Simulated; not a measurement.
# Single-point calculation, with input and output: YOF

The run: single-point calculation of YOF (P4/nmm, 6 atoms in the cell). Method and program: DFT PBEsol, scalar-relativistic, plane waves, PAW, no spin polarisation.

The structure derives from a Materials Project entry. It belongs to a series of runs on one base structure; here: band edges sought over the zone. Figures and captions count atoms from 1; the log counts them from 0 in places.

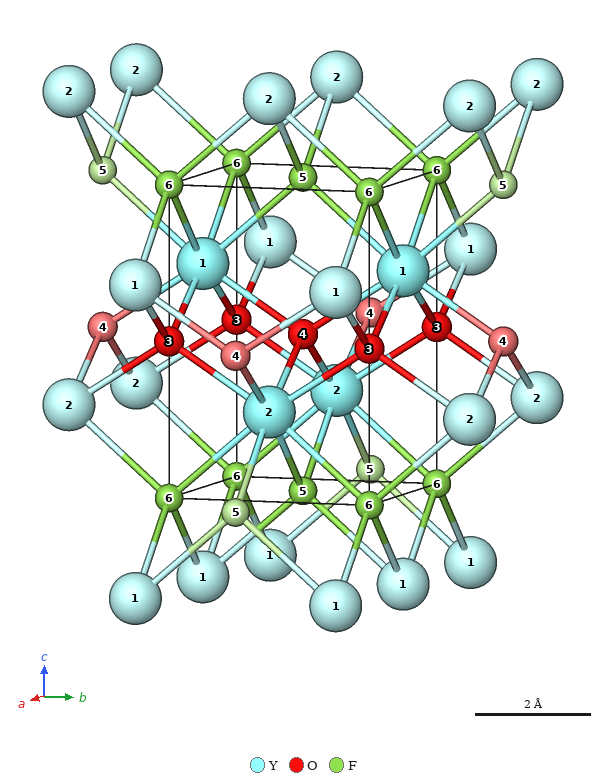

The structure as given in the input (ball-and-stick view of the cell of the calculation, seen slightly off an axis; neighbours outside the cell are drawn fainter; atoms are numbered from 1 in the order of the input).

Summary:

| quantity | value |
| --- | --- |
| outcome | converged |
| space group (tolerance 0.01 Å) | P4/nmm (129) |
| electrons treated | 48 |
| free energy | −10325.4388 eV |
| Fermi energy | 11.638 eV |
| gap on the k-point mesh | 5.11 eV |
| gap on the band path | 5.07 eV |
| pressure | 6.95 GPa |
| largest force (length of the vector) | under 0.001 eV/Å |
| hardware | 1 thread of Intel Xeon @ 2.70GHz, 189 GiB of memory available, shared host |
| wall time | 15 s |
| peak memory | 0.38 GiB |

The input:
```yaml
crystal:
  lattice:
    - [3.6965457786, 0.0, 0.0]
    - [0.0, 3.6965457786, 0.0]
    - [0.0, 0.0, 5.5123988058]
  atoms:
    - { symbol: "Y", position: [0.5, 0.0, 0.7139306364] }
    - { symbol: "Y", position: [0.0, 0.5, 0.2860693636] }
    - { symbol: O, position: [0.0, 0.0, 0.5] }
    - { symbol: O, position: [0.5, 0.5, 0.5] }
    - { symbol: F, position: [0.5, 0.5, 0.0] }
    - { symbol: F, position: [0.0, 0.0, 0.0] }
basis:
  ecutwfc: 420
kpoints:
  mp_grid: { grid: [6, 6, 4] }
  band_path: { path: [VBM, CBM], npoints: 2 }
hamiltonian:
  xc: pbesol
scf:
  occupations: { method: gaussian, width: 0.02 }
output:
  forces: true
  stress: true
  eigenvalues: true
checkpoint:
  read: start.run
  write: ck
  compress: false
  write_wavefunctions: false
  write_every: 100000
```

Command:
```bash
dft run input.yaml --threads 1 --pin off --max-ram 2560MiB --backend cpu --events-out ev --progress --plain --runs-dir out
```

What the program printed:
```
Engine: dft, x86_64-unknown-linux-gnu
Pseudopotentials: kind: paw
Pseudopotential: Y, paw, valence charge 11, recommended cutoff 420 eV (normal), Y.paw
Pseudopotential: O, paw, valence charge 6, recommended cutoff 420 eV (normal), O.paw
Pseudopotential: F, paw, valence charge 7, recommended cutoff 420 eV (normal), F.paw
Functional definition: PBEsol
  exchange = pbesol_x
  correlation = pbesol_c
Crystal: 6 atoms, lattice volume = 75.324 Å³
Basis set: ecut = 420 eV, 1483 PW (Γ), exchange–correlation on 50×50×80 points (8 copies of the dense FFT grid, shifted against one another)
Bands: 30, of which v1, the nominal top of the filled ones, is band 24 counted from 1 (23 counted from 0)
Symmetry: 16 space group operations
Space group: P4/nmm (ITA 129), of the structure as read, at distance tolerance 4.2e-5 Å
k-points: 30 of 144
Non-local potential: Y, projectors of the file, l = 0: 3, l = 1: 2, l = 2: 2, l = 3: 1
Non-local potential: O, projectors of the file, l = 0: 2, l = 1: 2, l = 2: 1
Non-local potential: F, projectors of the file, l = 0: 2, l = 1: 2, l = 2: 1
PAW form: soft (Blöchl's): semilocal exchange-correlation on the pseudo side does not see the compensation charge
PAW frozen core: Y, regenerated for the run's functional, and the local potential with it (the file was generated under x = pbe(κ = 0.804, μ = 0.2195149727645171), c = pbe(β = 0.06672455060314922))
PAW frozen core: O, regenerated for the run's functional, and the local potential with it (the file was generated under x = pbe(κ = 0.804, μ = 0.2195149727645171), c = pbe(β = 0.06672455060314922))
PAW frozen core: F, regenerated for the run's functional, and the local potential with it (the file was generated under x = pbe(κ = 0.804, μ = 0.2195149727645171), c = pbe(β = 0.06672455060314922))
PAW one-centre angular grid: Y, 590 points (default); XC on 64 Gauss nodes
PAW one-centre angular grid: O, 110 points (default); XC on 64 Gauss nodes
PAW one-centre angular grid: F, 110 points (default); XC on 64 Gauss nodes
Initial density: read from a saved state, or passed on in memory by an earlier SCF of this step, an earlier step, the calling program or the single point that the run made first
Initial wavefunctions: pseudopotential atomic-orbital guess
Functional: x = pbesol(κ = 0.804, μ = 0.12345679012345678), c = pbesol(β = 0.046)
iter 1 solved again at ethr=1.94e-8 eV; its pass at ethr=3.10e-3 eV (dr2=9.32e-6 eV) is discarded
SCF iter   1: F=—  HF=-10325.438791 eV  |F-HF|=—  |Δ(HF+E_count)|=         —  Δρ=2.99e-7  dr2=3.84e-11  ethr=1.94e-8  ⟨swp⟩=3.1  Hψ=6454  notcnv=0
eigensolver tolerance schedule: the retry pair's looser diagonalisation over-reported the residual by 242731.77 of it (diagonalisation noise at an unbounded share of the residual, at the tolerance the schedule requests for it); recorded, not acted on — ethr = c·dr2/N_el stays at c = 1.0e-1
preconditioner: auto → Resta (q_TF=auto, 2.531 Å⁻¹)  ε∞=3.7  [insulator: Δε(μ)=5.113 eV  Ē_g=17.152 eV  σ=0.020 eV  W_gap=1.00  n_scr=20 (ndim 8)  ℏωp=28.4 eV  f_vac=0.055  D(μ)=0.00/eV (n_scr^D=0)  ε∞_Penn≈3.7]
SCF iter   2: F=-10325.438791 eV  HF=-10325.438791 eV  |F-HF|=4.73e-11  |Δ(HF+E_count)|=   2.02e-9  Δρ=3.31e-7  dr2=5.30e-11  ethr=1.00e-12  ⟨swp⟩=5.9  Hψ=3041  notcnv=0
SCF 1 converged in 2 iterations: F = -10325.438791 eV  dr2 = 5.30e-11
  greatest PAW one-centre occupation: 0.993 electrons in one spin orbital (limit 2), on the Y atom at site 1 (counted from 0), in its partial waves of l = 0
NSCF: frozen V_eff on 40 k-points
NSCF: frozen V_eff on 40 k-points
NSCF: frozen V_eff on 40 k-points
NSCF: frozen V_eff on 40 k-points
NSCF: frozen V_eff on 14 k-points
NSCF: frozen V_eff on 21 k-points
NSCF: frozen V_eff on 25 k-points
NSCF: frozen V_eff on 22 k-points
NSCF: frozen V_eff on 22 k-points
NSCF: frozen V_eff on 5 k-points
NSCF: frozen V_eff on 17 k-points
NSCF: frozen V_eff on 3 k-points
SCF converged after 2 iterations
Free energy (F): -10325.438791 eV
Harris-Foulkes:  -10325.438791 eV  (|F-HF|=4.73e-11)
Internal energy: -10325.438791 eV  (E = F + TS)
E sigma→0 (E₀):  -10325.438791 eV
Fermi energy:    11.637697 eV
--- Per-component energies (eV) ---
  E_band       = -181.934497
  E_kinetic    = 1384.802517
  E_local      = -2688.703026  (includes V_loc(G=0)·N_el)
  E_nonlocal   = 347.086927
  E_hartree    = 941.853190
  E_xc         = -653.403269
  E_vxc        = -795.495846  (∫ρ·V_xc dr)
  E_paw        = -6239.793148  (= ΣΔE_a)
  E_vpaw       = -313.340801  (= ΣTr[D̂ρ^β])
  E_aug_tail   = 0.009082  (compensation charges beyond the density's cutoff)
  E_ewald      = -3417.744071
  E_core_change = 0.453007  (= ΣΔE_core)
  E_smearing   = -0.000000  (= −TS)
  E_closure    = -0.000000  (closes the sum)
  Σ components = -10325.438791   (vs F -10325.438791, Δ=0.00e0)
--- Forces (eV/Å), atoms counted from 1 ---
  atom   1  Y      0.00000000     0.00000000     0.00023322
  atom   2  Y     -0.00000000     0.00000000    -0.00023322
  atom   3  O      0.00000000     0.00000000    -0.00000000
  atom   4  O     -0.00000000     0.00000000     0.00000000
  atom   5  F      0.00000000     0.00000000     0.00000000
  atom   6  F     -0.00000000     0.00000000     0.00000000
  max |Σ_I F_I| component: 3.47e-18 eV/Å
--- Stress (GPa, compression-positive) ---
       10.424772       0.000000      -0.000000
        0.000000      10.424772       0.000000
       -0.000000       0.000000       0.001711
  P = ⅓ Tr σ = 6.9504 GPa (69.504 kbar)
--- Band table (eV; the first three rows and the last of 30) ---
  k-point 0: bands = ["-30.5537", "-30.4445", "-14.1535", "-12.9781", "-11.1854", "-10.7107", "-10.7107", "-10.4620", "-10.4294", "-10.4294", "-6.4014", "-5.8817", "3.6834", "3.8853", "3.8853", "4.2370", "6.0160", "6.0160", "6.4297", "6.4297", "7.1140", "7.6948", "8.8513", "8.8513", "14.2278", "14.7358", "14.9831", "15.0939", "16.4228", "16.7394"]
  k-point 1: bands = ["-30.5457", "-30.4527", "-14.1258", "-12.9765", "-11.4461", "-10.6913", "-10.6913", "-10.4500", "-10.4500", "-10.1725", "-6.4148", "-5.9631", "3.9419", "3.9419", "3.9967", "4.5164", "5.7741", "5.7741", "6.5827", "6.5827", "6.6161", "7.2422", "8.9162", "8.9162", "14.3351", "15.0382", "15.2047", "15.3977", "16.5527", "16.9670"]
  k-point 2: bands = ["-30.5359", "-30.4627", "-14.0967", "-12.9749", "-11.6270", "-10.6679", "-10.6679", "-10.4747", "-10.4747", "-9.9610", "-6.4282", "-6.0472", "4.0061", "4.0061", "4.4625", "4.9074", "5.5880", "5.5880", "5.9824", "6.6735", "6.6735", "6.6924", "8.9788", "8.9788", "14.4258", "15.3517", "15.4515", "16.1266", "16.3329", "17.2598"]
  k-point 29: bands = ["-30.4464", "-30.4464", "-13.6953", "-13.6953", "-11.7877", "-11.7877", "-10.7159", "-10.7159", "-10.2220", "-10.2220", "-5.3987", "-5.3987", "3.6422", "3.6422", "4.8778", "4.8778", "5.8452", "5.8452", "6.2428", "6.2428", "8.0928", "8.0928", "8.8455", "8.8455", "14.5386", "14.5386", "16.2362", "16.2362", "16.3605", "16.3605"]
```

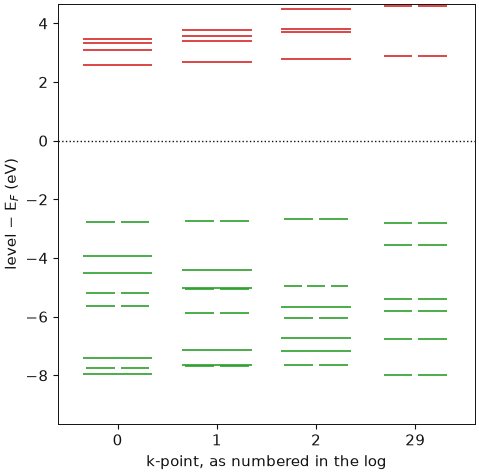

Kohn–Sham levels near the Fermi level (dotted) at the few k-points that the log prints; levels within 0.02 eV of each other stand side by side. Among these points the highest filled and lowest empty levels are 5.25 eV apart; the gap on the full mesh, 5.11 eV, has an edge at a point that isn't printed.
